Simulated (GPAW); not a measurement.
# Diamond (Fd-3m, 2 atoms a cell): one start, several treatments of the self-energy

Aim: compare treatments of exchange, screening and correlation for the gap of Diamond (Fd-3m, 2 atoms a cell).

Program: GPAW 26.7.0. Level of theory: LDA and many-body steps on it, plane waves. Results are calculated unless marked as measured.

**What was measured.**

- Gap 5.5 eV: band gap, experimental literature value; bulk crystal (quoted in “Fermi level pinning by defects can explain the large reported carbon 1s binding energy variations in diamond”, 2019, arxiv:1902.02958).

- Gap 5.47 eV: experimental band gap used as input; bulk crystal (quoted in “Enhanced Electron Emission Performance and Air‐Surface Stability in ScO‐Terminated Diamond for Thermionic Energy Converters”, 2024, pmc:11600692).

Most raw output is cut from this account.

### 1. The starting structure

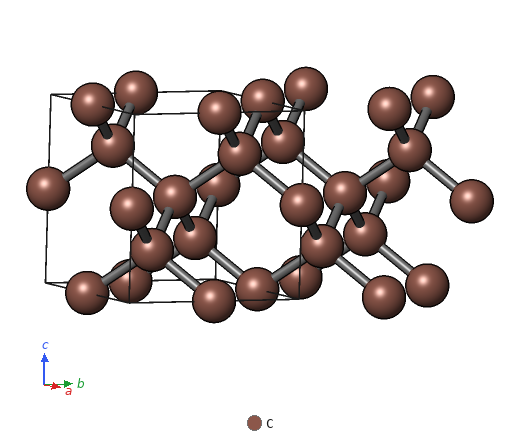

The starting structure, seen slightly off an axis (carbon brown). 1×2×1 cells are drawn. This picture shows the conventional cell, with its axes. Some periodic images of atoms are drawn too.

Structure file:

```
C
1.0
     0.00000    1.78337    1.78337
     1.78337    0.00000    1.78337
     1.78337    1.78337    0.00000
C
2
Direct
  0.00000 0.00000 0.00000
  0.25000 0.25000 0.25000
```

The cell and positions come from the Crystallography Open Database and are kept as given unless a step says otherwise.

### 2. Empty states on the mesh, 8×8×8 mesh, 69 bands

This step: GPAW 26.7.0; DFT, LDA, plane waves, PAW.

The sums over transitions need many empty states on a uniform mesh; this step solves for them.

The input, run.py:

```python
import json
import numpy as np
from gpaw.mpi import world
from gpaw import GPAW

calc = GPAW('gs.gpw').fixed_density(kpts={'size': (8, 8, 8), 'gamma': True},
    parallel={'domain': 1, 'band': 1},
    txt='nscf.txt')
calc.diagonalize_full_hamiltonian(nbands=69)
calc.write('full.gpw', mode='all')
res = {}
kpts = calc.get_ibz_k_points()
res['kpts'] = kpts
res['eigenvalues'] = [calc.get_eigenvalues(kpt=k) for k in range(len(kpts))]
res['n_electrons'] = calc.get_number_of_electrons()

if world.rank == 0:
    with open('result.json', 'w') as f:
        json.dump(res, f, default=lambda x: x.tolist())
```

The run is started by

```console
$ mpirun -n 8 gpaw python run.py
```

Elapsed: 2.9 s, on 8 MPI ranks of AMD EPYC 9R45, shared host; peak memory 1 GiB; 21 s of CPU time.

Numbers from this step:

| Item | Value |
| --- | --- |
| gap | 4.102 eV |
| k of the valence top | 0, 0, 0 |
| k of the conduction bottom | 0.375, 0.375, 0 |
| least direct gap | 5.548 eV |
| k points computed | 29 |
| lowest point of the top converged band, above the valence top | 158.9773 eV |

On this mesh the gap is 4.102 eV.

### 3. G0W0, Godby-Needs plasmon pole

Now the one-shot GW correction: screening in the RPA, then the self-energy of the levels asked for.

This step: G0W0 with a vertex from the rALDA kernel on LDA, plane waves, PAW.

The input, run.py:

```python
import json
import numpy as np
from gpaw.mpi import world
from gpaw.response.g0w0 import G0W0

gw = G0W0('full.gpw',
    filename='gw',
    kpts=[0, 12],
    bands=(2, 6),
    ecut=175,
    nbands=59,
    integrate_gamma='WS',
    ppa=True,
    xc='rALDA',
    fxc_mode=None,
    fxc_modes=['GWP', 'GWS', 'GWG'],
    do_GW_too=True)
gw.calculate()
res = {mode: {k: v for k, v in r.items() if k != 'sigma_eskwn'}
       for mode, r in gw.all_results.items()}

if world.rank == 0:
    with open('result.json', 'w') as f:
        json.dump(res, f, default=lambda x: x.tolist())
```

The run is started by

```console
$ mpirun -n 8 gpaw python run.py
```

Wall time 37 s (8 MPI ranks); peak memory 2 GiB.

This step gave:

```yaml
gap_with_the_vertex_in_the_polarisability: 5.281 eV
gap_with_the_vertex_in_the_self_energy: 5.506 eV
gap_with_the_vertex_in_both: 5.409 eV
g0w0_gap_on_the_points_computed: 5.377 eV
least_direct_g0w0_gap_on_the_computed_points: 7.281 eV
z_at_the_valence_top: 0.8298
z_at_the_conduction_bottom: 0.8411
starting_gap_on_the_mesh: 4.102 eV
k_of_the_valence_top: 0, 0, 0
k_of_the_conduction_bottom: 0.375, 0.375, 0
```

The gap on the mesh goes from 4.10 eV to 5.38 eV, a correction of +1.28 eV.

### 4. G0W0 with rALDA vertex

Edit run.py of step 3 so:

```diff
@@ -9,4 +9,4 @@
     bands=(2, 6),
-    ecut=175,
-    nbands=59,
+    ecut=105,
+    nbands=27,
     integrate_gamma='WS',
@@ -14,5 +14,3 @@
     xc='rALDA',
-    fxc_mode=None,
-    fxc_modes=['GWP', 'GWS', 'GWG'],
-    do_GW_too=True)
+    fxc_mode='GWG')
 gw.calculate()
```

The run is started by

```console
$ mpirun -n 8 gpaw python run.py
```

It took 11 s on 8 MPI ranks; peak memory 1.5 GiB; 90 s of CPU time.

This step gave:

```
quasiparticle gap on the points computed              : 5.284 eV
least direct quasiparticle gap on the computed points : 7.205 eV
Z at the valence top                                  : 0.8363
Z at the conduction bottom                            : 0.8493
starting gap on the mesh                              : 4.102 eV
k of the valence top                                  : 0, 0, 0
k of the conduction bottom                            : 0.375, 0.375, 0
```

Against G0W0 in GPAW (8×8×8 mesh, 59 bands, screening to 175 eV, Godby-Needs plasmon pole), the gap moves by −0.094 eV.

### 5. Side by side

Times are wall times on 8 MPI ranks of AMD EPYC 9R45, shared host, good to a factor of about two.

| run | mesh | bands | screening cutoff (eV) | DFT gap (eV) | gap on the mesh (eV) | direct (eV) | time |
| --- | --- | --- | --- | --- | --- | --- | --- |
| G0W0, Godby-Needs plasmon pole | 8×8×8 | 59 | 175 | 4.102 | 5.377 | 7.281 | 37 s |
| G0W0 with rALDA vertex | 8×8×8 | 27 | 105 | 4.102 | 5.284 | 7.205 | 11 s |

### 6. Summary of results

```
G0W0, Godby-Needs plasmon pole : 5.377 eV
G0W0 with rALDA vertex         : 5.284 eV
known limits                   : not at the basis limit
```

What this shows: G0W0 with rALDA vertex: −0.094 eV against G0W0, Godby-Needs plasmon pole, at other bands or cutoff, so not like for like. With the rALDA kernel as a vertex the gap is 5.28 eV (in the polarisability), 5.51 eV (in the self-energy) and 5.41 eV (in both), against 5.38 eV without. Against experiment, by G0W0, Godby-Needs plasmon pole: the gap of 5.38 eV lies −0.12 eV from the measured 5.5 eV (kind not stated, quoted 2019); the gap of 5.38 eV lies −0.09 eV from the measured 5.47 eV (kind not stated, quoted 2024). These are gaps on the mesh, at modest bands and cutoff. The calculation has static nuclei and no excitons; a measured gap holds zero-point and thermal motion, which mostly lowers it. Bands and cutoff are finite, so the gap is not at the basis limit. The miss can reach some tenths of an eV and take either sign; the mesh is an error of its own. These stock PAW sets were not made for GW. In the G0W0 runs levels were corrected at 2 k points alone, so a gap called «on the mesh» is the least over those, and an edge elsewhere would be missed.

[Paths, hosts, dates, memory and timing lines, banners, echoed tables and standing remarks are left out of the program output.]

[Logs are printed without paths, hosts, clocks, repeated set-up lines and the standing remarks that a program may print on its own settings, such as how far it seeks lower states.]

[Runs of the session that timed out or met a known fault of the program may be left out.]

[Hosts, paths, dates, database ids (printed as entryN), source tags and the programs' standing remarks are cut or masked in the printed files.]
